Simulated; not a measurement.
# How long are the bonds of In₀.₅₃₁Ga₀.₄₆₉As?

A zinc-blende alloy, In₀.₅₃₁Ga₀.₄₆₉As, in a cell of 64 atoms, relaxed to a mean lattice constant of 5.979 Å. Computed with PBE (a plane-wave cutoff of 420 eV and 2 × 2 × 2 k-points). The mixed sites were filled with the most evenly mixed of several hundred random fillings, and cell and atoms were relaxed.

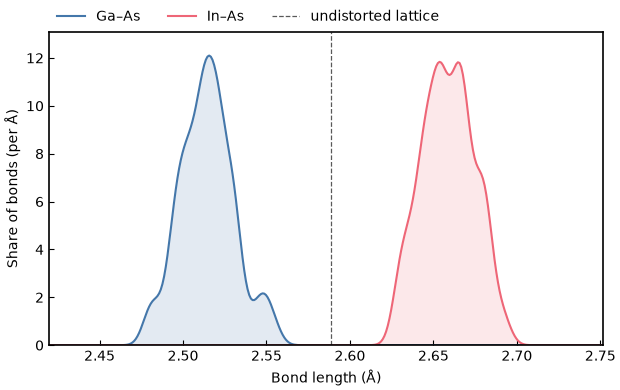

Ga–As bonds average 2.515 Å and In–As bonds 2.659 Å. On the undistorted lattice of this size all of them would measure 2.589 Å (dashed). Diffraction measures that mean lattice, while each kind of bond stays nearer to its own length. The curves are smoothed by 0.005 Å.

Run time: 21 min on 4 threads of Arm Neoverse V1, shared host (cell relaxation, PBE, In17Ga15As32, 64 atoms, k-mesh 2×2×2, cutoff 420 eV).
